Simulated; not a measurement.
## MgF$_{2}$: single-point calculation

The run: single-point calculation of MgF$_{2}$. Method and program: RKS PBE0-D4/def2-TZVP.

The geometry comes from this level: PBE0-D4/def2-TZVP.

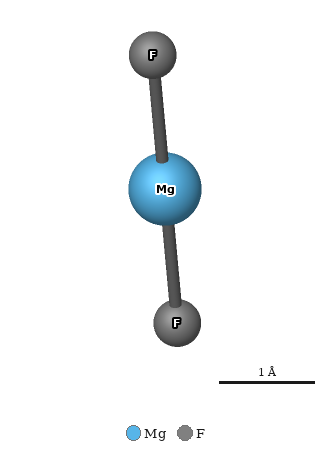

*The structure as given in the input (ball-and-stick view, seen at an oblique angle). Sticks mark near contacts.*

Bond lengths as drawn: F–Mg 1.75 Å.

**Input**
```yaml
crystal:
  periodic: [false, false, false]
  atoms:
    - {symbol: Mg, position_ang: [-0.000452, -0.000263, -0.000007]}
    - {symbol: F, position_ang: [-0.015816, -0.019773, 1.745785]}
    - {symbol: F, position_ang: [0.016268, 0.020026, -1.745777]}
basis:
  gaussian: {orbitals: def2-TZVP, initial_orbitals: start.molden}
hamiltonian: {xc: pbe0, dispersion: d4}
output: {forces: true, orbitals: {seedname: orbitals}}
```

Run as:
```bash
dft run in.yaml --threads 4 --pin off --events-out ev --progress --plain --max-ram 3916MiB
```

**Output**
```
Functional definition: PBE0
  name "PBE0"
  cite "Adamo & Barone, J. Chem. Phys. 110, 6158 (1999) doi:10.1063/1.478522"
  cite "Perdew, Burke & Ernzerhof, Phys. Rev. Lett. 77, 3865 (1996) doi:10.1103/PhysRevLett.77.3865"
  parent pbe
  parameter a = 0.25
  parameter kappa = 0.804
  parameter beta = 0.06672455060314922
  exchange = (1 - a)*pbe_x(kappa = kappa, mu = beta*pi^2/3) + a*exact_x
  correlation = pbe_c(beta = beta)
600 factors; their error is unknown
mean field evaluation 1: about -10876.0249 eV, gradient 8.6e-2 eV
mean field evaluation 2: about -10876.0639 eV, gradient 2.4e-5 eV
mean field evaluation 4: about -10851.8517 eV, gradient 1.3e2 eV
mean field evaluation 8: about -10876.0639 eV, gradient 1.1e-1 eV
mean field evaluation 16: about -10876.0639 eV, gradient 5.1e-6 eV
mean field -10876.06394576 eV, -399.6879779457 hartree, gradient 2.3e-5 eV, S^2 0.000000; 1 other end points of the search recorded, 0 dependent functions left out
the calculation of the forces begins
reference -10876.06398000 eV, -399.6879792041 hartree; 15, 15 occupied and 79, 79 virtual orbitals, 600 factors
Total energy: -10876.08531809 eV, -399.6887633644 hartree
Atom 0 at    -0.000452    -0.000263    -0.000007 Å, force     0.000955     0.000549     0.000015 eV/Å
Atom 1 at    -0.015816    -0.019773     1.745785 Å, force    -0.000473    -0.000268    -0.000525 eV/Å
Atom 2 at     0.016268     0.020026    -1.745777 Å, force    -0.000482    -0.000280     0.000510 eV/Å
Dipole moment:    -0.000972    -0.000558    -0.000015 e Å
```

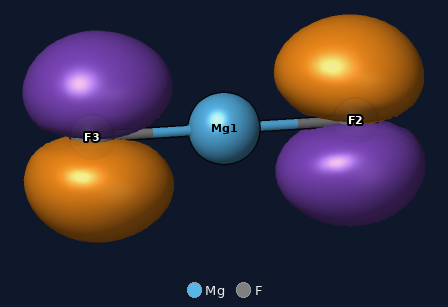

*The HOMO at ±0.1 Å⁻³ᐟ² (orange and purple are the two phases), seen from the side.*

Its energy is −10.28 eV.

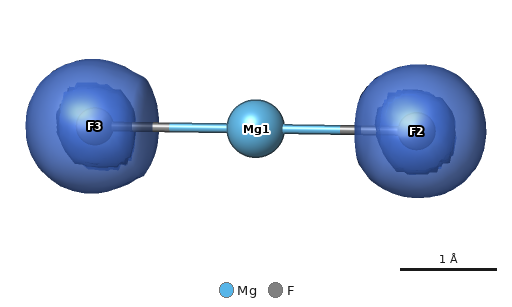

*Isosurface of the electron localisation function at 0.8 (blue), seen from the side. Core shells and regions of very low density are left out.*

Values along the shortest contacts: Mg–F (1.75 Å): the ELF peaks at about 0.90 in the valence shell of F, 0.5 Å from its nucleus, and is about 0.15 at the midpoint.

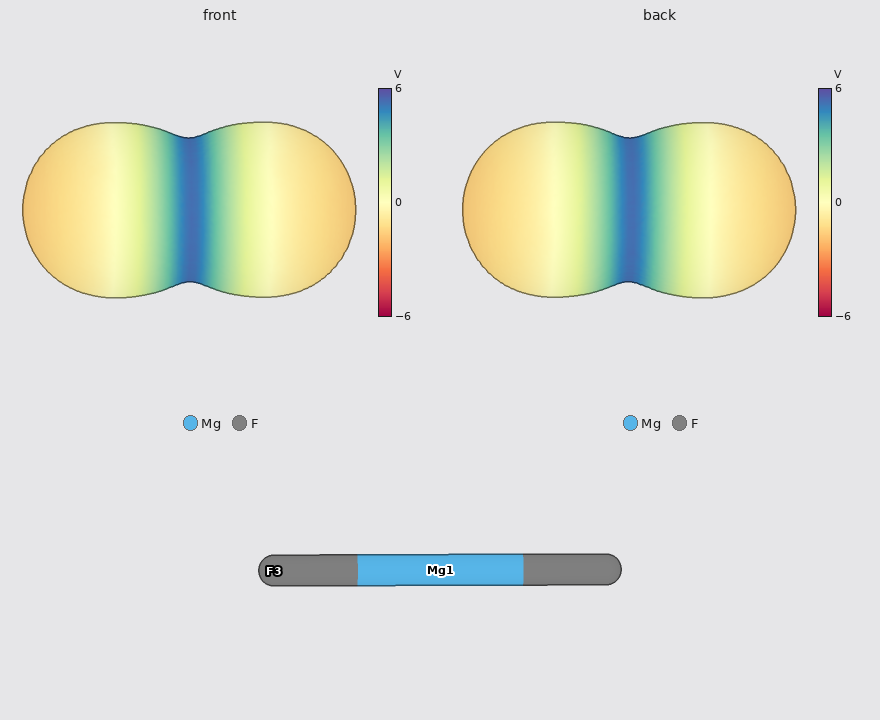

*The molecular electrostatic potential painted on the density surface at 0.001 e/bohr³, seen face on and from behind; red is negative and blue positive. The bare structure is drawn below in the same view.*

A positive charge is drawn to the negative regions and a negative charge to the positive ones.

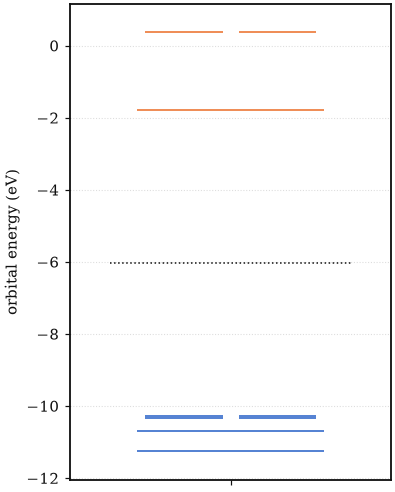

*Orbital energies near the frontier; the dotted line parts filled from empty levels, and levels within 0.02 eV of each other stand side by side.*

Highest filled −10.28 eV, lowest empty −1.78 eV, 8.50 eV apart.

**Key numbers**

| quantity | value |
| --- | --- |
| outcome | converged |
| total energy | −10876.0853 eV |
| mean-field energy | −10876.0640 eV |
| dispersion energy | −0.0213 eV |
| SCF solution under orbital rotations | stable |
| HOMO | −10.28 eV |
| LUMO | −1.78 eV |
| largest force (length of the vector) | 0.001 eV/Å |
| dipole moment | 0.01 D |
| hardware | 4 threads of Arm Neoverse V1, 23 GiB of memory available, shared host |
| peak memory | 0.13 GiB |

The PBE0-D4/def2-TZVP single point behind this (3 atoms in its input) took 0.5 s (wall time) on 4 threads of Arm Neoverse V1. The machine was shared with other jobs. The program was a development build.
